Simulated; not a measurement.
# The cluster Sr2O2: single points with varied inputs

Aim: run the cluster Sr2O2 under a spread of inputs, and see what each costs and gives.

Program: an electronic-structure code, Gaussian basis. Level of theory: the settings change from run to run. These are calculated values, not measurements.

1 further run of the same task is left out (set aside as unsound or not needed). Runs told in other sessions of the task aren't counted.

## Step 1: The molecule

The geometry comes from an earlier relaxation with PBE-D4 in a triple-zeta def2 set; it is a stationary point. Sr takes a core potential in def2 sets; no spin-orbit term is included.

4 atoms, charge 0, spin multiplicity 1.

Atoms are counted from 1 here; the program's logs count them from 0.

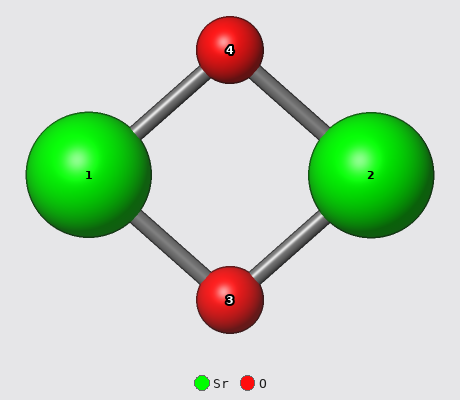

The geometry (strontium green, oxygen red); atoms are numbered from 1 in the order of the file.

## Step 2: wB97/def2-TZVPD

This run has the search for lower states set to off.

File in.yaml:

```yaml
crystal:
  periodic: [false, false, false]
  atoms:
    - {symbol: Sr, position_ang: [-1.598783, 0.282318, 0.077107]}
    - {symbol: Sr, position_ang: [1.598761, -0.282320, -0.077616]}
    - {symbol: O, position_ang: [0.249164, 1.420262, -0.034596]}
    - {symbol: O, position_ang: [-0.249142, -1.420250, 0.035104]}
basis:
  gaussian: {orbitals: def2-TZVPD}
hamiltonian: {xc: {name: wB97}}
scf: {lower_state_search: off}
output: {forces: true}
```

Command:

```console
dft run in.yaml --threads 4 --pin off --events-out ev --progress --plain --max-ram 3916MiB
```

Output (excerpt; [...] marks lines left out):

```text
Functional definition: wB97
  name "wB97"
  cite "Chai & Head-Gordon, J. Chem. Phys. 128, 084106 (2008) doi:10.1063/1.2834918"
  cite "Becke, J. Chem. Phys. 107, 8554 (1997) doi:10.1063/1.475007"
[...]
  # The coefficients of nought are those of the uniform gas.
[...]
      + integral(e_c_pw_opposite_spin*poly(b97_u_opposite, 1, cos1, cos2, cos3, cos4))
[...]
994 factors; their error is unknown
406 factors; integrals over basis functions are off by at most 2.3e-5 eV
[...]
mean field -5769.35659823 eV, -212.0199443746 hartree, gradient 6.3e-7 eV, S^2 0.000000; 0 other end points of the search recorded, 0 dependent functions left out
[...]
reference -5769.35658486 eV, -212.0199438832 hartree; 18, 18 occupied and 128, 128 virtual orbitals, 994 factors
Total energy: -5769.35658486 eV, -212.0199438832 hartree
Atom 0 at    -1.598783     0.282318     0.077107 Å, force    -0.008657     0.001822     0.001386 eV/Å
Atom 1 at     1.598761    -0.282320    -0.077616 Å, force     0.008635    -0.001804     0.000558 eV/Å
Atom 2 at     0.249164     1.420262    -0.034596 Å, force     0.046327     0.265847    -0.007479 eV/Å
Atom 3 at    -0.249142    -1.420250     0.035104 Å, force    -0.046305    -0.265865     0.005535 eV/Å
Dipole moment:    -0.000040    -0.000013    -0.001050 e Å
Checks for a lower state left out: stability, starts, cluster_reference, orbital_swaps, neighbouring_geometries, increment
```

It took 3.1 s on 4 threads of Arm Neoverse V2, shared host.

Largest force 0.270 eV/Å, dipole 0.01 D.

## Step 3: r2SCAN/def2-SVP

Options: atoms shaken by 0.08 Å, D3(BJ) dispersion, the search for lower states set to full.

File in.yaml:

```yaml
crystal:
  periodic: [false, false, false]
  atoms:
    - {symbol: Sr, position_ang: [-1.524144, 0.276531, 0.085784]}
    - {symbol: Sr, position_ang: [1.669826, -0.307409, -0.044978]}
    - {symbol: O, position_ang: [0.166054, 1.320461, -0.027412]}
    - {symbol: O, position_ang: [-0.184423, -1.278920, 0.126691]}
basis:
  gaussian: {orbitals: def2-SVP}
hamiltonian: {xc: {name: r2SCAN}, dispersion: d3bj}
scf: {lower_state_search: full}
```

The command is unchanged.

Output (excerpt; [...] marks lines left out):

```text
Warning: the engine holds no damping parameters fitted to this dispersion correction and functional, so the run takes those fitted to r2scan beside the three-body term, which d3bj leaves out (hamiltonian.dispersion, under Limitations)
Functional definition: r2SCAN
  name "r2SCAN"
  cite "Furness, Kaplan, Ning, Perdew & Sun, J. Phys. Chem. Lett. 11, 8208 (2020) doi:10.1021/acs.jpclett.0c02405"
  cite "Furness, Kaplan, Ning, Perdew & Sun, J. Phys. Chem. Lett. 11, 9248 (2020) doi:10.1021/acs.jpclett.0c03077"
  parent r2scan
[...]
848 factors; their error is unknown
[...]
mean field -5762.86748379 eV, -211.7814738174 hartree, gradient 1.1e-5 eV, S^2 0.000000; 4 other end points of the search recorded, 0 dependent functions left out
reference -5762.86750172 eV, -211.7814744764 hartree; 18, 18 occupied and 56, 56 virtual orbitals, 848 factors
Total energy: -5762.88586764 eV, -211.7821494115 hartree
```

It took 4.8 s on 4 threads of Arm Neoverse V2, shared host.

## Step 4: CAM-B3LYP/def2-SVPD

This run has a grid of angular degree 23.

File in.yaml:

```yaml
crystal:
  periodic: [false, false, false]
  atoms:
    - {symbol: Sr, position_ang: [-1.598783, 0.282318, 0.077107]}
    - {symbol: Sr, position_ang: [1.598761, -0.282320, -0.077616]}
    - {symbol: O, position_ang: [0.249164, 1.420262, -0.034596]}
    - {symbol: O, position_ang: [-0.249142, -1.420250, 0.035104]}
basis:
  gaussian: {orbitals: def2-SVPD, final_grid: {core_spheres: 8, valence_spheres: 7, degree: 23}}
hamiltonian: {xc: {name: CAM-B3LYP}}
scf: {omitted_lower_state_checks: [starts]}
output: {forces: true}
```

Launched as before.

Output (excerpt; [...] marks lines left out):

```text
Functional definition: CAM-B3LYP
  name "CAM-B3LYP"
  cite "Yanai, Tew & Handy, Chem. Phys. Lett. 393, 51 (2004) doi:10.1016/j.cplett.2004.06.011"
  cite "Iikura, Tsuneda, Yanai & Hirao, J. Chem. Phys. 115, 3540 (2001) doi:10.1063/1.1383587"
  cite "Becke, Phys. Rev. A 38, 3098 (1988) doi:10.1103/PhysRevA.38.3098"
  cite "Lee, Yang & Parr, Phys. Rev. B 37, 785 (1988) doi:10.1103/PhysRevB.37.785"
  cite "Vosko, Wilk & Nusair, Can. J. Phys. 58, 1200 (1980) doi:10.1139/p80-159"
[...]
  # Exact exchange under (alpha + beta erf(omega r))/r, Becke's under what is left of 1/r.
[...]
962 factors; integrals over basis functions are off by at most 3.1e-4 eV
390 factors; integrals over basis functions are off by at most 2.1e-5 eV
[...]
mean field -5761.90214178 eV, -211.7459981529 hartree, gradient 5.3e-5 eV, S^2 0.000000; 0 other end points of the search recorded, 0 dependent functions left out
[...]
reference -5761.90229703 eV, -211.7460038581 hartree; 18, 18 occupied and 80, 80 virtual orbitals, 962 factors
Total energy: -5761.90229703 eV, -211.7460038581 hartree
Atom 0 at    -1.598783     0.282318     0.077107 Å, force    -0.154212     0.027583     0.008351 eV/Å
Atom 1 at     1.598761    -0.282320    -0.077616 Å, force     0.154174    -0.027569    -0.006560 eV/Å
Atom 2 at     0.249164     1.420262    -0.034596 Å, force     0.048547     0.278850    -0.007718 eV/Å
Atom 3 at    -0.249142    -1.420250     0.035104 Å, force    -0.048509    -0.278864     0.005927 eV/Å
Dipole moment:    -0.000037    -0.000013    -0.000988 e Å
Checks for a lower state left out: starts
```

It took 1.3 s on 4 threads of Arm Neoverse V2, shared host.

Largest force 0.283 eV/Å, dipole 0.00 D.

## Step 5: All runs side by side

```tsv
level	charge	multiplicity	geometry	functions	energy (eV)	time
wB97/def2-TZVPD	0	1	relaxed	146	-5769.357	3.1 s
r2SCAN/def2-SVP	0	1	shaken	74	-5762.886	4.8 s
CAM-B3LYP/def2-SVPD	0	1	relaxed	98	-5761.902	1.3 s
```

## Step 6: Summary of results

```
                                         quantity                       value
                                             runs                           3
                                         quickest  CAM-B3LYP/def2-SVPD, 1.3 s
                                          slowest      r2SCAN/def2-SVP, 4.8 s
spread of total energies, same state and geometry                      7.5 eV
                  dipole, same state and geometry              0.00 to 0.01 D
```

What this shows: Run time spans a factor of 4, from CAM-B3LYP/def2-SVPD to r2SCAN/def2-SVP. The jobs differ in tasks and options as well as level. Total energies at one charge and spin differ by 7 eV between levels, so only differences within one level mean anything. At the PBE-D4/def2-TZVP geometry and in the same state, the sound runs without point charges leave forces up to 0.28 eV/Å (CAM-B3LYP/def2-SVPD).
